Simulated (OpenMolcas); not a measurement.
Multiconfigurational calculation for Eu³⁺ (part 1 of 2)

- system: Eu³⁺.
- method: state-averaged SS-CASPT2, IPEA shift 0.25, imaginary shift 0.1 hartree, closed shells 5s 5p correlated, active space 6 electrons in the shell 4f, basis ANO-RCC-VDZP, DKH2 scalar Hamiltonian, spin-orbit coupling by RASSI with atomic mean-field integrals (OpenMolcas)

**Output (extracts)**
```
--- CASPT2 ---
Orbital specifications:
      -----------------------

      Symmetry species                           1   2
                                                ag  au
      Frozen orbitals                           14   9
      Inactive orbitals                          1   3
      Active orbitals                            0   7
      Secondary orbitals                        21  13
      Deleted orbitals                           0   0
      Number of basis functions                 36  32
Type of calculation                        SS-CASPT2
      Fock operator                              state-specific
      IPEA shift                                 0.25
      Real shift                                 0.00
      Imaginary shift                            0.10
      The input orbitals will be transformed to quasi-canonical
Reference energy:      -10833.5260708322
      E2 (Non-variational):      -0.3435171605
      Shift correction:          -0.0002510566
      E2 (Variational):          -0.3437682171
      Total energy:          -10833.8698390493
      Residual norm:              0.0000006687
      Reference weight:           0.92187
      Contributions to the CASPT2 correlation energy
      Active & Virtual Only:         -0.0632008289
      One Inactive Excited:          -0.1376963271
      Two Inactive Excited:          -0.1426200045
Reference energy:      -10833.5260708322
      E2 (Non-variational):      -0.3435063567
      Shift correction:          -0.0002511759
      E2 (Variational):          -0.3437575326
      Total energy:          -10833.8698283648
      Residual norm:              0.0000008539
      Reference weight:           0.92187
      Contributions to the CASPT2 correlation energy
      Active & Virtual Only:         -0.0631963155
      One Inactive Excited:          -0.1376937317
      Two Inactive Excited:          -0.1426163095
::    CASPT2 Root  1     Total energy: -10833.86983905
::    CASPT2 Root  2     Total energy: -10833.86982836
::    CASPT2 Root  3     Total energy: -10833.86991043
::    CASPT2 Root  4     Total energy: -10833.86967074
::    CASPT2 Root  5     Total energy: -10833.86957580
::    CASPT2 Root  6     Total energy: -10833.86995988
::    CASPT2 Root  7     Total energy: -10833.86994048
--- CASPT2 ---
Orbital specifications:
      -----------------------

      Symmetry species                           1   2
                                                ag  au
      Frozen orbitals                           14   9
      Inactive orbitals                          1   3
      Active orbitals                            0   7
      Secondary orbitals                        21  13
      Deleted orbitals                           0   0
      Number of basis functions                 36  32
Type of calculation                        SS-CASPT2
      Fock operator                              state-specific
      IPEA shift                                 0.25
      Real shift                                 0.00
      Imaginary shift                            0.10
      The input orbitals will be transformed to quasi-canonical
Reference energy:      -10833.4155628578
      E2 (Non-variational):      -0.3563321449
      Shift correction:          -0.0002884988
      E2 (Variational):          -0.3566206437
      Total energy:          -10833.7721835015
      Residual norm:              0.0000004951
      Reference weight:           0.91691
      Contributions to the CASPT2 correlation energy
      Active & Virtual Only:         -0.0750151357
      One Inactive Excited:          -0.1379370388
      Two Inactive Excited:          -0.1433799704
Reference energy:      -10833.4155628578
      E2 (Non-variational):      -0.3564899604
      Shift correction:          -0.0002891760
      E2 (Variational):          -0.3567791363
      Total energy:          -10833.7723419942
      Residual norm:              0.0000004626
      Reference weight:           0.91683
      Contributions to the CASPT2 correlation energy
      Active & Virtual Only:         -0.0750195008
      One Inactive Excited:          -0.1380871627
      Two Inactive Excited:          -0.1433832968
::    CASPT2 Root  1     Total energy: -10833.77218350
::    CASPT2 Root  2     Total energy: -10833.77234199
::    CASPT2 Root  3     Total energy: -10833.77221956
::    CASPT2 Root  4     Total energy: -10833.77231512
::    CASPT2 Root  5     Total energy: -10833.77235028
::    CASPT2 Root  6     Total energy: -10833.74781330
::    CASPT2 Root  7     Total energy: -10833.74779913
::    CASPT2 Root  8     Total energy: -10833.74774861
::    CASPT2 Root  9     Total energy: -10833.74765832
::    CASPT2 Root 10     Total energy: -10833.74794934
::    CASPT2 Root 11     Total energy: -10833.74766276
::    CASPT2 Root 12     Total energy: -10833.74778568
::    CASPT2 Root 13     Total energy: -10833.74770229
::    CASPT2 Root 14     Total energy: -10833.74773199
::    CASPT2 Root 15     Total energy: -10833.74794829
::    CASPT2 Root 16     Total energy: -10833.74790442
::    CASPT2 Root 17     Total energy: -10833.74789698
::    CASPT2 Root 18     Total energy: -10833.74770020
::    CASPT2 Root 19     Total energy: -10833.74786813
::    CASPT2 Root 20     Total energy: -10833.74771724
::    CASPT2 Root 21     Total energy: -10833.74763354
::    CASPT2 Root 22     Total energy: -10833.74787621
::    CASPT2 Root 23     Total energy: -10833.74957585
::    CASPT2 Root 24     Total energy: -10833.74964847
::    CASPT2 Root 25     Total energy: -10833.74958280
::    CASPT2 Root 26     Total energy: -10833.74939597
::    CASPT2 Root 27     Total energy: -10833.74923562
::    CASPT2 Root 28     Total energy: -10833.74921406
::    CASPT2 Root 29     Total energy: -10833.74918461
::    CASPT2 Root 30     Total energy: -10833.74969437
--- CASPT2 ---
Orbital specifications:
      -----------------------

      Symmetry species                           1   2
                                                ag  au
      Frozen orbitals                           14   9
      Inactive orbitals                          1   3
      Active orbitals                            0   7
      Secondary orbitals                        21  13
      Deleted orbitals                           0   0
      Number of basis functions                 36  32
Type of calculation                        SS-CASPT2
      Fock operator                              state-specific
      IPEA shift                                 0.25
      Real shift                                 0.00
      Imaginary shift                            0.10
      The input orbitals will be transformed to quasi-canonical
Reference energy:      -10833.3225769116
      E2 (Non-variational):      -0.3655966665
      Shift correction:          -0.0003081959
      E2 (Variational):          -0.3659048624
      Total energy:          -10833.6884817740
      Residual norm:              0.0000001327
      Reference weight:           0.91410
      Contributions to the CASPT2 correlation energy
      Active & Virtual Only:         -0.0826333624
      One Inactive Excited:          -0.1386354338
      Two Inactive Excited:          -0.1443278704
Reference energy:      -10833.3225769116
      E2 (Non-variational):      -0.3655966735
      Shift correction:          -0.0003081957
      E2 (Variational):          -0.3659048692
      Total energy:          -10833.6884817808
      Residual norm:              0.0000001327
      Reference weight:           0.91410
      Contributions to the CASPT2 correlation energy
      Active & Virtual Only:         -0.0826333778
      One Inactive Excited:          -0.1386354253
      Two Inactive Excited:          -0.1443278704
::    CASPT2 Root  1     Total energy: -10833.68848177
::    CASPT2 Root  2     Total energy: -10833.68848178
::    CASPT2 Root  3     Total energy: -10833.68848172
::    CASPT2 Root  4     Total energy: -10833.66521525
::    CASPT2 Root  5     Total energy: -10833.66413772
::    CASPT2 Root  6     Total energy: -10833.66464187
::    CASPT2 Root  7     Total energy: -10833.66430886
::    CASPT2 Root  8     Total energy: -10833.66433313
::    CASPT2 Root  9     Total energy: -10833.66422379
::    CASPT2 Root 10     Total energy: -10833.66405146
::    CASPT2 Root 11     Total energy: -10833.66408021
::    CASPT2 Root 12     Total energy: -10833.66411837
::    CASPT2 Root 13     Total energy: -10833.66394160
::    CASPT2 Root 14     Total energy: -10833.66379900
::    CASPT2 Root 15     Total energy: -10833.66375545
::    CASPT2 Root 16     Total energy: -10833.66370685
::    CASPT2 Root 17     Total energy: -10833.66376513
::    CASPT2 Root 18     Total energy: -10833.66380757
::    CASPT2 Root 19     Total energy: -10833.66383295
::    CASPT2 Root 20     Total energy: -10833.66400785
::    CASPT2 Root 21     Total energy: -10833.66395041
::    CASPT2 Root 22     Total energy: -10833.66389892
::    CASPT2 Root 23     Total energy: -10833.66400397
::    CASPT2 Root 24     Total energy: -10833.66388875
::    CASPT2 Root 25     Total energy: -10833.66454091
::    CASPT2 Root 26     Total energy: -10833.66415235
::    CASPT2 Root 27     Total energy: -10833.66441742
::    CASPT2 Root 28     Total energy: -10833.66482524
::    CASPT2 Root 29     Total energy: -10833.66451031
::    CASPT2 Root 30     Total energy: -10833.66474088
--- CASPT2 ---
Orbital specifications:
      -----------------------

      Symmetry species                           1   2
                                                ag  au
      Frozen orbitals                           14   9
      Inactive orbitals                          1   3
      Active orbitals                            0   7
      Secondary orbitals                        21  13
      Deleted orbitals                           0   0
      Number of basis functions                 36  32
Type of calculation                        SS-CASPT2
      Fock operator                              state-specific
      IPEA shift                                 0.25
      Real shift                                 0.00
      Imaginary shift                            0.10
      The input orbitals will be transformed to quasi-canonical
Reference energy:      -10833.2806128589
      E2 (Non-variational):      -0.3691689090
      Shift correction:          -0.0003164928
      E2 (Variational):          -0.3694854018
      Total energy:          -10833.6500982608
      Residual norm:              0.0000000937
      Reference weight:           0.91286
      Contributions to the CASPT2 correlation energy
      Active & Virtual Only:         -0.0850318653
      One Inactive Excited:          -0.1397975897
      Two Inactive Excited:          -0.1443394540
Reference energy:      -10833.2763320400
      E2 (Non-variational):      -0.3466817489
      Shift correction:          -0.0002460244
      E2 (Variational):          -0.3469277733
      Total energy:          -10833.6232598133
      Residual norm:              0.0000001875
      Reference weight:           0.92121
      Contributions to the CASPT2 correlation energy
      Active & Virtual Only:         -0.0662749260
      One Inactive Excited:          -0.1386248306
      Two Inactive Excited:          -0.1417819923
::    CASPT2 Root  1     Total energy: -10833.65009826
::    CASPT2 Root  2     Total energy: -10833.62325981
::    CASPT2 Root  3     Total energy: -10833.62346955
::    CASPT2 Root  4     Total energy: -10833.62376876
::    CASPT2 Root  5     Total energy: -10833.62413435
::    CASPT2 Root  6     Total energy: -10833.62328561
::    CASPT2 Root  7     Total energy: -10833.62342687
::    CASPT2 Root  8     Total energy: -10833.62358788
::    CASPT2 Root  9     Total energy: -10833.62333466
::    CASPT2 Root 10     Total energy: -10833.62379511
::    CASPT2 Root 11     Total energy: -10833.62324906
::    CASPT2 Root 12     Total energy: -10833.62342883
::    CASPT2 Root 13     Total energy: -10833.62336332
::    CASPT2 Root 14     Total energy: -10833.62332381
::    CASPT2 Root 15     Total energy: -10833.62336382
::    CASPT2 Root 16     Total energy: -10833.62347353
::    CASPT2 Root 17     Total energy: -10833.62335258
::    CASPT2 Root 18     Total energy: -10833.62338365
::    CASPT2 Root 19     Total energy: -10833.62315365
::    CASPT2 Root 20     Total energy: -10833.62311543
::    CASPT2 Root 21     Total energy: -10833.62339109
::    CASPT2 Root 22     Total energy: -10833.62347345
::    CASPT2 Root 23     Total energy: -10833.62350456
::    CASPT2 Root 24     Total energy: -10833.62331519
::    CASPT2 Root 25     Total energy: -10833.62365921
::    CASPT2 Root 26     Total energy: -10833.62315974
::    CASPT2 Root 27     Total energy: -10833.62504070
::    CASPT2 Root 28     Total energy: -10833.62489231
::    CASPT2 Root 29     Total energy: -10833.62517023
::    CASPT2 Root 30     Total energy: -10833.62524249
```

**Spin-orbit levels, grouped by J and assigned (the lowest 40)**

| Configuration | Level | E (eV) | LS purity (%) | Landé g |
| --- | --- | --- | --- | --- |
| 4f⁶ | ⁷F₀ | 0 | 93 | – |
| 4f⁶ | ⁷F₁ | 0.05114 | 95 | 1.500 |
| 4f⁶ | ⁷F₂ | 0.1411 | 96 | 1.499 |
| 4f⁶ | ⁷F₃ | 0.2569 | 97 | 1.498 |
| 4f⁶ | ⁷F₄ | 0.3892 | 98 | 1.498 |
| 4f⁶ | ⁷F₅ | 0.5311 | 98 | 1.497 |
| 4f⁶ | ⁷F₆ | 0.6783 | 97 | 1.495 |
| 4f⁶ | ⁵D₀ | 2.238 | 81 | – |
| 4f⁶ | ⁵D₁ | 2.454 | 88 | 1.496 |
| 4f⁶ | ⁵D₂ | 2.774 | 93 | 1.494 |
| 4f⁶ | ⁵D₃ | 3.159 | 95 | 1.491 |
| 4f⁶ | ⁵L₆ | 3.469 | 90 | 0.738 |
| 4f⁶ | ⁵G₂ | 3.571 | 93 | 0.355 |
| 4f⁶ | ⁵D₄ | 3.588 | 77 | 1.422 |
| 4f⁶ | ⁵G₃ | 3.605 | 87 | 0.888 |
| 4f⁶ | ⁵L₇ | 3.609 | 94 | 0.918 |
| 4f⁶ | ⁵G₅ | 3.633 | 77 | 1.230 |
| 4f⁶ | ⁵G₄ | 3.635 | 68 | 1.180 |
| 4f⁶ | ⁵G₆ | 3.635 | 72 | 1.290 |
| 4f⁶ | ⁵L₈ | 3.734 | 96 | 1.044 |
| 4f⁶ | ⁵L₉ | 3.839 | 97 | 1.132 |
| 4f⁶ | ⁵L₁₀ | 3.914 | 95 | 1.196 |
| 4f⁶ | ⁵H₃ | 4.241 | 87 | 0.548 |
| 4f⁶ | ⁵H₄ | 4.306 | 75 | 0.917 |
| 4f⁶ | ⁵H₇ | 4.314 | 81 | 1.261 |
| 4f⁶ | ⁵H₅ | 4.347 | 66 | 1.097 |
| 4f⁶ | ⁵H₆ | 4.357 | 66 | 1.202 |
| 4f⁶ | ³P₀ | 4.409 | 71 | – |
| 4f⁶ | ⁵F₂ | 4.617 | 86 | 0.991 |
| 4f⁶ | ⁵F₃ | 4.634 | 82 | 1.230 |
| 4f⁶ | ⁵F₁ | 4.644 | 95 | 0.036 |
| 4f⁶ | ⁵F₄ | 4.702 | 82 | 1.327 |
| 4f⁶ | ⁵F₅ | 4.772 | 88 | 1.382 |
| 4f⁶ | ⁵I₄ | 4.782 | 85 | 0.641 |
| 4f⁶ | ⁵I₅ | 4.843 | 65 | 0.911 |
| 4f⁶ | ⁵I₆ | 4.908 | 62 | 1.079 |
| 4f⁶ | ⁵I₈ | 4.934 | 90 | 1.239 |
| 4f⁶ | ⁵I₇ | 4.978 | 74 | 1.181 |
| 4f⁶ | ³P₁ | 5.107 | 89 | 1.486 |
| 4f⁶ | ⁵K₅ | 5.181 | 70 | 0.731 |

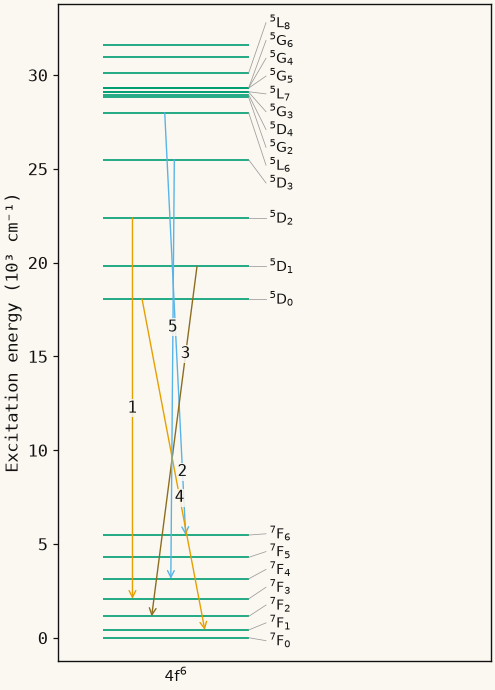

Levels of Eu³⁺ (europium, Z = 63) with 5 numbered transitions. Rates are at computed energies.

| No. | Upper | Lower | Type | λ (vacuum) | A (s⁻¹) |
| --- | --- | --- | --- | --- | --- |
| 1 | 4f⁶ ⁵D₂ | 4f⁶ ⁷F₃ | M1 | 493 nm | 13 |
| 2 | 4f⁶ ⁵L₆ | 4f⁶ ⁷F₆ | M1 | 444 nm | 0.23 |
| 3 | 4f⁶ ⁵D₁ | 4f⁶ ⁷F₂ | M1 | 536 nm | 14 |
| 4 | 4f⁶ ⁵D₀ | 4f⁶ ⁷F₁ | M1 | 567 nm | 17 |
| 5 | 4f⁶ ⁵D₃ | 4f⁶ ⁷F₄ | M1 | 448 nm | 10 |

Line 4 has the largest rate; it falls in the visible region.

(Continued in part 2.) Outcome of the run: converged; degenerate states are split by up to 351 cm⁻¹.

Cost: the OpenMolcas run behind this took 4.5 min of wall time on one thread (processor not recorded). Launch command: `OMP_NUM_THREADS=1 MOLCAS_MEM=3942 MOLCAS_PROJECT=a pymolcas a.inp > a.log`.
